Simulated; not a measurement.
# Geometry relaxation of SiH3SO

The run: geometry relaxation of SiH3SO, multiplicity 2. Method and program: UKS PBE-D4/def2-SVP.

Figures and captions count atoms from 1; the log counts them from 0 in places.

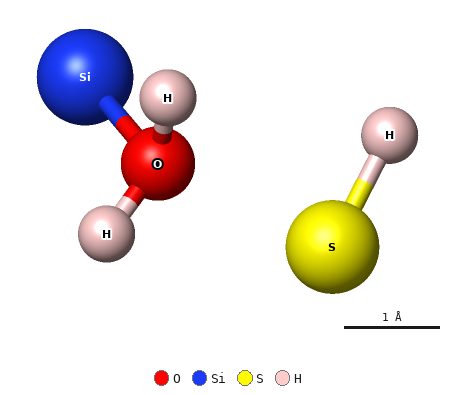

Figure 1. The input geometry (ball-and-stick view, seen at an oblique angle). Bond lengths as drawn: H–O 0.97 Å, H–S 1.34 Å and O–Si 1.65 Å.

Input
```yaml
crystal:
  periodic: [false, false, false]
  atoms:
    - {symbol: O, position_ang: [-0.241504, 0.055738, -0.444066]}
    - {symbol: Si, position_ang: [-1.790582, 0.069330, 0.131325]}
    - {symbol: S, position_ang: [1.260006, 0.653903, 0.929483]}
    - {symbol: H, position_ang: [-0.193907, -0.884144, -0.679132]}
    - {symbol: H, position_ang: [-0.121975, 0.636419, -1.211804]}
    - {symbol: H, position_ang: [0.999243, -0.331657, 1.805994]}
basis:
  gaussian: {orbitals: def2-SVP}
magnetization: {spin_polarized: true, initial_magnetization: 1}
hamiltonian: {xc: pbe, dispersion: d4}
relax: {f_tol: 0.03, max_steps: 250}
```

Machine: 2 threads of Arm Neoverse V1, 23 GiB of memory available, shared host.

Launched with:
```bash
dft run in.yaml --threads 2 --pin off --events-out ev --progress --plain --max-ram 4352MiB
```

What the program printed
```
Functional definition: PBE
  name "PBE"
  cite "Perdew, Burke & Ernzerhof, Phys. Rev. Lett. 77, 3865 (1996) doi:10.1103/PhysRevLett.77.3865"
  parent pbe
  parameter kappa = 0.804
  parameter beta = 0.06672455060314922
  exchange = pbe_x(kappa = kappa, mu = beta*pi^2/3)
  correlation = pbe_c(beta = beta)
718 factors; their error is unknown
mean field evaluation 1: about -20777.3285 eV, gradient 3.6e1 eV
mean field evaluation 2: about -20695.4296 eV, gradient 9.4e1 eV
mean field evaluation 4: about -20775.6518 eV, gradient 2.7e1 eV
mean field evaluation 8: about -20783.7997 eV, gradient 5.8e0 eV
mean field evaluation 16: about -20784.0973 eV, gradient 5.1e-2 eV
mean field evaluation 32: about -20778.9508 eV, gradient 1.8e1 eV
mean field evaluation 64: about -20783.3239 eV, gradient 2.1e0 eV
mean field -20784.09733934 eV, -763.8014892535 hartree, gradient 2.2e-5 eV, S^2 1.176669; 8 other end points of the search recorded, 0 dependent functions left out
the calculation of the forces begins
reference -20784.09736759 eV, -763.8014902917 hartree; 21, 20 occupied and 44, 45 virtual orbitals, 718 factors
relax step   1: F+E_penalty+E_count = -20784.22619061 eV  Δ(F+E_penalty+E_count) = +0.000e0 eV  max|allowed force component| = 6.544e0 eV/Å  Δτ_max = 0.0000 Å  (245 SCF iters, accepted)
these checks for a lower state are left out or cut short: starts, cluster_reference, orbital_swaps, neighbouring_geometries, increment
718 factors; their error is unknown
mean field evaluation 96: about -20785.4540 eV, gradient 2.5e-3 eV
mean field -20785.45397767 eV, -763.8513447926 hartree, gradient 2.0e-5 eV, S^2 1.137773; 0 other end points of the search recorded, 0 dependent functions left out
[... from here on the field's lines of each further geometry are left out, up to the last ...]
relax step   2: F+E_penalty+E_count = -20785.57706221 eV  Δ(F+E_penalty+E_count) = -1.351e0 eV  max|allowed force component| = 3.495e0 eV/Å  Δτ_max = 0.1994 Å  (47 SCF iters, accepted)
relax step   3: F+E_penalty+E_count = -20786.39658540 eV  Δ(F+E_penalty+E_count) = -8.195e-1 eV  max|allowed force component| = 1.644e0 eV/Å  Δτ_max = 0.1948 Å  (65 SCF iters, accepted)
relax step   4: F+E_penalty+E_count = -20786.83505858 eV  Δ(F+E_penalty+E_count) = -4.385e-1 eV  max|allowed force component| = 1.241e0 eV/Å  Δτ_max = 0.1986 Å  (47 SCF iters, accepted)
relax step   5: F+E_penalty+E_count = -20787.30807263 eV  Δ(F+E_penalty+E_count) = -4.730e-1 eV  max|allowed force component| = 1.526e0 eV/Å  Δτ_max = 0.2000 Å  (44 SCF iters, accepted)
relax step   6: F+E_penalty+E_count = -20787.97976712 eV  Δ(F+E_penalty+E_count) = -6.717e-1 eV  max|allowed force component| = 1.788e0 eV/Å  Δτ_max = 0.1997 Å  (39 SCF iters, accepted)
relax step   7: F+E_penalty+E_count = -20788.77170266 eV  Δ(F+E_penalty+E_count) = -7.919e-1 eV  max|allowed force component| = 1.777e0 eV/Å  Δτ_max = 0.1949 Å  (36 SCF iters, accepted)
relax step   8: F+E_penalty+E_count = -20789.39949288 eV  Δ(F+E_penalty+E_count) = -6.278e-1 eV  max|allowed force component| = 1.243e0 eV/Å  Δτ_max = 0.1970 Å  (32 SCF iters, accepted)
relax step   9: F+E_penalty+E_count = -20789.58575347 eV  Δ(F+E_penalty+E_count) = -1.863e-1 eV  max|allowed force component| = 1.415e0 eV/Å  Δτ_max = 0.2000 Å  (36 SCF iters, accepted)
relax step  10: F+E_penalty+E_count = -20789.58252234 eV  Δ(F+E_penalty+E_count) = +3.231e-3 eV  max|allowed force component| = 1.165e0 eV/Å  Δτ_max = 0.1996 Å  (33 SCF iters, rejected (line search))
relax step  11: F+E_penalty+E_count = -20789.67904812 eV  Δ(F+E_penalty+E_count) = -9.329e-2 eV  max|allowed force component| = 4.792e-1 eV/Å  Δτ_max = 0.0972 Å  (32 SCF iters, accepted)
relax step  12: F+E_penalty+E_count = -20789.69443205 eV  Δ(F+E_penalty+E_count) = -1.538e-2 eV  max|allowed force component| = 2.096e-1 eV/Å  Δτ_max = 0.0976 Å  (32 SCF iters, accepted)
relax step  13: F+E_penalty+E_count = -20789.70300498 eV  Δ(F+E_penalty+E_count) = -8.573e-3 eV  max|allowed force component| = 8.020e-1 eV/Å  Δτ_max = 0.1451 Å  (31 SCF iters, accepted)
relax step  14: F+E_penalty+E_count = -20789.71517264 eV  Δ(F+E_penalty+E_count) = -1.217e-2 eV  max|allowed force component| = 5.152e-2 eV/Å  Δτ_max = 0.0677 Å  (27 SCF iters, accepted)
the calculation of the forces begins
reference -20789.59008101 eV, -764.0033437870 hartree; 21, 20 occupied and 44, 45 virtual orbitals, 718 factors
relax step  15: F+E_penalty+E_count = -20789.71546830 eV  Δ(F+E_penalty+E_count) = -2.957e-4 eV  max|allowed force component| = 2.434e-2 eV/Å  Δτ_max = 0.0172 Å  (30 SCF iters, accepted)
718 factors; their error is unknown
mean field evaluation 224: about -20789.5900 eV, gradient 2.6e-2 eV
```

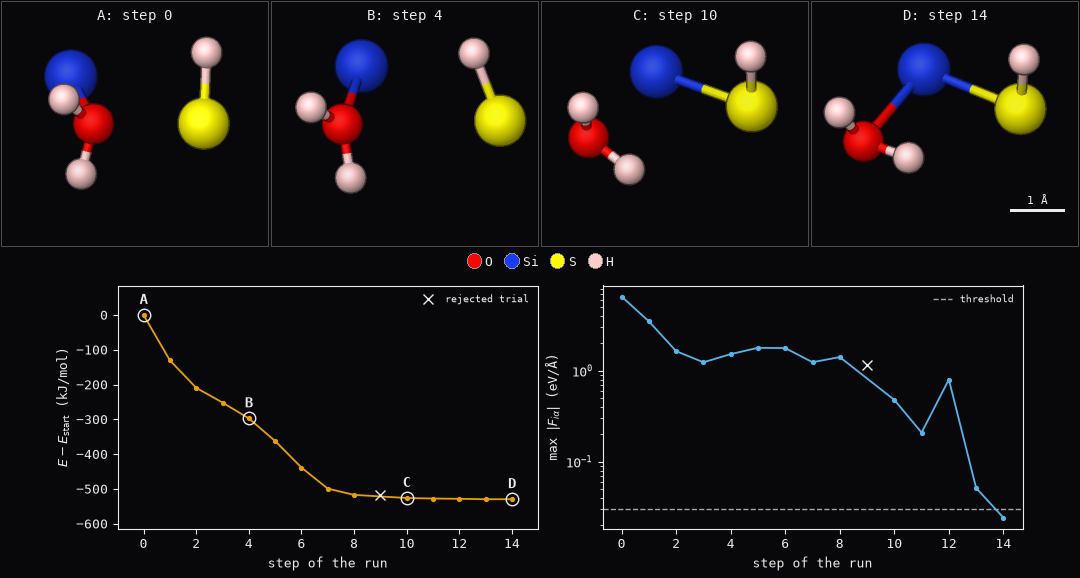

Figure 2. Frames of the relaxation (ball-and-stick view, seen at a tilt) above the curves, on which the letters mark them (the first geometry is step 0 here and step 1 in the log).

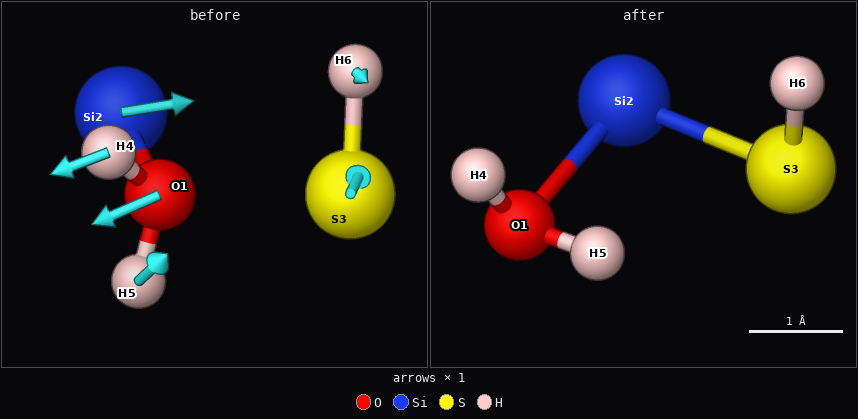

Figure 3. Before (left) and after (right) the relaxation, at one scale (ball-and-stick view, seen at a tilt). The teal arrows give the displacements, at true length. After 14 geometry steps the energy has fallen by 529.6 kJ/mol. Largest force component: 6.5 eV/Å at the start, 0.024 eV/Å at the end. The line search rejected the trial step at point 9 (counted from 0) and went back. The largest moves after the best rigid fit, 0.82 Å, are those of O1 and Si2. Largest moves by element: O 0.82 Å, Si 0.81 Å, S 0.76 Å, H 0.69 Å. Among the contacts that change: Si2–S3 3.207 → 2.241 Å, O1–Si2 1.653 → 2.188 Å, S3–H6 1.344 → 1.371 Å, O1–H5 0.970 → 0.996 Å. New bonds form: Si2–S3 (3.21 → 2.24 Å). Among the angles that change: Si2–O1–H5 112.7° → 90.7°, Si2–O1–H4 98.0° → 108.1°, H4–O1–H5 112.5° → 104.6°. (Atoms are counted from 1 in the order of the input.)

```
mean field -20789.59005318 eV, -764.0033427640 hartree, gradient 1.9e-5 eV, S^2 0.755162; 1 other end points of the search recorded, 0 dependent functions left out
the calculation of the forces begins
reference -20789.59008101 eV, -764.0033437870 hartree; 21, 20 occupied and 44, 45 virtual orbitals, 718 factors
Total energy: -20789.71549614 eV, -764.0079527079 hartree
Atom 0 at    -0.557035    -0.075633    -1.189353 Å, force     0.024337    -0.018483     0.004691 eV/Å
Atom 1 at    -1.363368     0.341459     0.800958 Å, force     0.004154     0.000510     0.006259 eV/Å
Atom 2 at     0.724063     0.966560     1.323096 Å, force    -0.005808     0.005865    -0.006536 eV/Å
Atom 3 at    -0.464324    -1.046941    -1.282767 Å, force    -0.011910     0.012050    -0.006817 eV/Å
Atom 4 at     0.344260     0.236562    -0.903082 Å, force    -0.011315     0.005305    -0.003313 eV/Å
Atom 5 at     1.227685    -0.222418     1.782948 Å, force     0.000543    -0.005248     0.005715 eV/Å
Dipole moment:     0.304905    -0.559017    -0.379345 e Å
```

Trajectory as extended XYZ (Å, eV, eV/Å), 15 frames, from step=1 to step=15
```
6
Properties=species:S:1:pos:R:3:forces:R:3 step=1 energy=-20784.22619
O    -0.2415    0.0557   -0.4441    2.0182  -1.1162  -3.3283
Si   -1.7906    0.0693    0.1313   -6.5438   0.3720   2.5912
S     1.2600    0.6539    0.9295    3.5852   2.0881   2.6300
H    -0.1939   -0.8841   -0.6791    0.6407  -1.3925  -0.9109
H    -0.1220    0.6364   -1.2118    0.6094   0.5583  -1.0441
H     0.9992   -0.3317    1.8060   -0.3097  -0.5097   0.0621
6
Properties=species:S:1:pos:R:3:forces:R:3 step=2 energy=-20785.57706
O    -0.2726    0.0264   -0.4792    1.2071  -0.9495  -2.1719
Si   -1.8887    0.0748    0.1524   -3.4946   0.4311   1.7133
S     1.4018    0.7355    1.0434    1.2546   0.6195   1.3971
H    -0.2012   -0.9252   -0.7298    0.5587  -0.2367  -0.5066
H    -0.1157    0.6306   -1.2427    0.4814   0.0113  -0.1717
H     0.9878   -0.3426    1.7876   -0.0072   0.1243  -0.2602
6
Properties=species:S:1:pos:R:3:forces:R:3 step=3 energy=-20786.39658
O    -0.3123   -0.0427   -0.5648   -0.2448  -0.7679  -1.6441
Si   -1.9711    0.1217    0.2633   -0.5581   0.4811   0.9475
S     1.4913    0.8316    1.1873   -0.2397  -0.3606   0.9767
H    -0.1967   -0.9880   -0.8464    0.3713   0.4285  -0.2994
H    -0.0763    0.6182   -1.2775    0.2895  -0.5149   0.4575
H     0.9764   -0.3412    1.7699    0.3818   0.7338  -0.4382
6
Properties=species:S:1:pos:R:3:forces:R:3 step=4 energy=-20786.83506
O    -0.3502   -0.1310   -0.6830   -0.4494   0.0602  -1.2406
Si   -1.9488    0.1991    0.4448    0.9070   0.3433   0.3339
S     1.4730    0.9220    1.3228   -1.1213  -0.9424   0.5115
H    -0.2079   -1.0576   -1.0116    0.1686   0.7013  -0.1507
H    -0.0181    0.5966   -1.3112   -0.0753  -1.1973   0.9469
H     0.9632   -0.3296    1.7699    0.5705   1.0348  -0.4011
6
Properties=species:S:1:pos:R:3:forces:R:3 step=5 energy=-20787.30807
O    -0.3735   -0.1795   -0.7552   -0.3931   0.4067  -1.0697
Si   -1.8107    0.2498    0.5803    1.5257   0.4167   0.2880
S     1.3586    0.9559    1.3612   -1.5187  -0.6545   0.1959
H    -0.2373   -1.0870   -1.1218    0.1423   0.5329  -0.1306
H     0.0345    0.5728   -1.3067   -0.1976  -1.2987   0.9406
H     0.9398   -0.3123    1.7739    0.4415   0.5970  -0.2242
6
Properties=species:S:1:pos:R:3:forces:R:3 step=6 energy=-20787.97977
O    -0.4212   -0.1985   -0.8222   -0.2588   0.5174  -1.0745
Si   -1.6426    0.2932    0.6790    1.7636   0.5255   0.4256
S     1.2155    0.9737    1.3699   -1.7879  -0.4702  -0.0127
H    -0.2483   -1.1003   -1.1748    0.1627   0.3764  -0.0660
H     0.0795    0.5458   -1.2941   -0.2432  -1.2117   0.8246
H     0.9284   -0.3144    1.7739    0.3636   0.2625  -0.0971
6
Properties=species:S:1:pos:R:3:forces:R:3 step=7 energy=-20788.77170
O    -0.4691   -0.2096   -0.8843    0.0204   0.7108  -1.1553
Si   -1.4740    0.3465    0.7608    1.6453   0.5454   0.5396
S     1.0375    0.9920    1.3751   -1.7765  -0.6709  -0.0429
H    -0.2573   -1.1104   -1.2118    0.1734   0.2672   0.0322
H     0.1294    0.5120   -1.2705   -0.4051  -1.2239   0.7190
H     0.9448   -0.3309    1.7627    0.3425   0.3714  -0.0926
6
Properties=species:S:1:pos:R:3:forces:R:3 step=8 energy=-20789.39949
O    -0.5331   -0.2028   -0.9579    0.4264   0.5927  -1.2426
Si   -1.2945    0.4026    0.8195    0.1325   0.2776   0.4343
S     0.8486    0.9799    1.3646   -0.4058  -0.8096   0.2973
H    -0.2406   -1.1090   -1.2104    0.0925   0.2914   0.1709
H     0.1556    0.4778   -1.2510   -0.5510  -1.0646   0.4632
H     0.9753   -0.3490    1.7670    0.3054   0.7124  -0.1231
6
Properties=species:S:1:pos:R:3:forces:R:3 step=9 energy=-20789.58575
O    -0.5976   -0.1685   -1.1440   -0.1374  -0.2030  -0.2505
Si   -1.2876    0.4712    0.8411   -1.4155  -0.2304  -0.2507
S     0.7069    0.8992    1.3835    1.2229   0.3931   0.3175
H    -0.2056   -1.0656   -1.0680   -0.0755   0.0760   0.0253
H     0.1834    0.4174   -1.2263    0.2026   0.0985   0.0250
H     1.1117   -0.3540    1.7456    0.2028  -0.1343   0.1333
6
Properties=species:S:1:pos:R:3:forces:R:3 step=10 energy=-20789.58252 accepted=F
O    -0.5967   -0.1311   -1.2410    0.0329  -0.1241   0.1852
Si   -1.4705    0.4369    0.7692    1.1647   0.0229   0.0939
S     0.7596    0.8681    1.3721   -0.7875   0.0359  -0.2626
H    -0.2900   -1.0398   -1.0161   -0.0737   0.1722  -0.1214
H     0.2393    0.3949   -1.1582   -0.1059  -0.0482   0.1593
H     1.2696   -0.3295    1.8058   -0.2304  -0.0586  -0.0545
6
Properties=species:S:1:pos:R:3:forces:R:3 step=11 energy=-20789.67905
O    -0.6104   -0.1548   -1.2148    0.4792   0.3427   0.0884
Si   -1.3533    0.4376    0.8035    0.0132  -0.0241   0.0343
S     0.7501    0.9087    1.3776   -0.0844   0.0242  -0.1184
H    -0.2640   -1.0618   -1.0771   -0.0588  -0.0333  -0.0259
H     0.2173    0.4004   -1.1368   -0.3759  -0.2830  -0.0076
H     1.1715   -0.3305    1.7794    0.0266  -0.0263   0.0292
6
Properties=species:S:1:pos:R:3:forces:R:3 step=12 energy=-20789.69443
O    -0.5845   -0.1192   -1.1943    0.0790  -0.1748  -0.0084
Si   -1.3768    0.4046    0.8125    0.1591   0.0010  -0.0402
S     0.7404    0.9212    1.3363   -0.1041   0.0325  -0.0016
H    -0.3204   -1.0652   -1.1182   -0.0942   0.2096  -0.0465
H     0.2730    0.3626   -1.0661   -0.0624  -0.0581   0.0888
H     1.1796   -0.3044    1.7617    0.0226  -0.0102   0.0078
6
Properties=species:S:1:pos:R:3:forces:R:3 step=13 energy=-20789.70300
O    -0.5696   -0.0847   -1.2001    0.2842  -0.6569   0.0708
Si   -1.3675    0.3589    0.8024    0.1193   0.0304  -0.0013
S     0.7379    0.9561    1.3325   -0.1377  -0.0168  -0.0599
H    -0.4201   -1.0714   -1.2235   -0.0925   0.8020   0.0011
H     0.3234    0.2928   -0.9534   -0.1993  -0.1466  -0.0189
H     1.2072   -0.2520    1.7739    0.0261  -0.0121   0.0082
6
Properties=species:S:1:pos:R:3:forces:R:3 step=14 energy=-20789.71517
O    -0.5585   -0.0776   -1.1895    0.0515  -0.0222   0.0102
Si   -1.3646    0.3446    0.7985    0.0091   0.0062   0.0132
S     0.7256    0.9646    1.3228   -0.0202   0.0041  -0.0134
H    -0.4551   -1.0494   -1.2685   -0.0150   0.0244  -0.0116
H     0.3406    0.2464   -0.9071   -0.0325  -0.0058  -0.0074
H     1.2233   -0.2291    1.7757    0.0071  -0.0067   0.0090
6
Properties=species:S:1:pos:R:3:forces:R:3 step=15 energy=-20789.71547
O    -0.5570   -0.0756   -1.1894    0.0243  -0.0185   0.0047
Si   -1.3634    0.3415    0.8010    0.0042   0.0005   0.0063
S     0.7241    0.9666    1.3231   -0.0058   0.0059  -0.0065
H    -0.4643   -1.0469   -1.2828   -0.0119   0.0120  -0.0068
H     0.3443    0.2366   -0.9031   -0.0113   0.0053  -0.0033
H     1.2277   -0.2224    1.7829    0.0005  -0.0052   0.0057
```

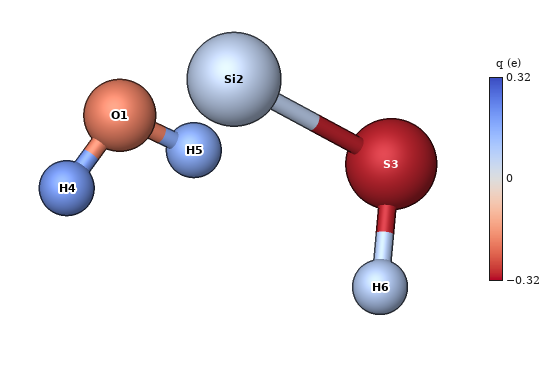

Figure 4. Mulliken charges, as the colour of each atom (ball-and-stick view, seen at a tilt; atoms are numbered from 1 in the order of the input). By element: O −0.19, Si +0.06, S −0.30 and H +0.08 to +0.19 e.

Summary

| quantity | value |
| --- | --- |
| outcome | converged |
| total energy | −20789.7155 eV |
| mean-field energy | −20789.5901 eV |
| dispersion energy | −0.1254 eV |
| ⟨S²⟩ | 0.755 |
| SCF solution under orbital rotations | stable |
| largest force (length of the vector) at the end | 0.031 eV/Å |
| dipole moment | 3.56 D |
| wall time | 26 s (CPU time 49 s) |
| peak memory | 0.35 GiB |
